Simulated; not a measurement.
# Electron bands of SnO₂

Cassiterite (SnO₂) in the tetragonal space group P4₂/mnm, with a = 4.738 Å and c = 3.187 Å. The plot shows bands computed with PBEsol (a plane-wave cutoff of 420 eV and 6 × 6 × 8 k-points). Dots are the computed points. Zero is the top of the valence band.

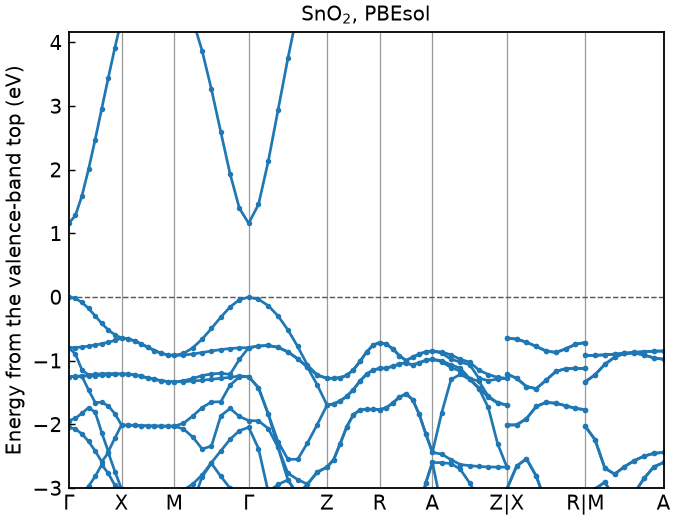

## Questions

1. Where on the path does the valence band peak?
2. Where is the bottom of the conduction band?
3. Is the gap on this path direct, and how large is it?

## Answers

1. At Γ.
2. At Γ.
3. Direct, 1.16 eV.

Gaps from PBEsol tend to fall short of measured ones, often by a third or more. Spin–orbit coupling is left out; with Sn in the crystal it would split and shift some of these bands, gaps included.

What the underlying runs cost (PBEsol, SnO2, 6 atoms, k-mesh 6×6×8, cutoff 420 eV), all on 4 threads of Arm Neoverse V2, shared host:

| run | dense mesh | wall time |
| --- | --- | --- |
| SCF | – | 1.9 s |
| SCF, dense-mesh levels and bands, from a saved state | 10×10×14 | 6.4 s |
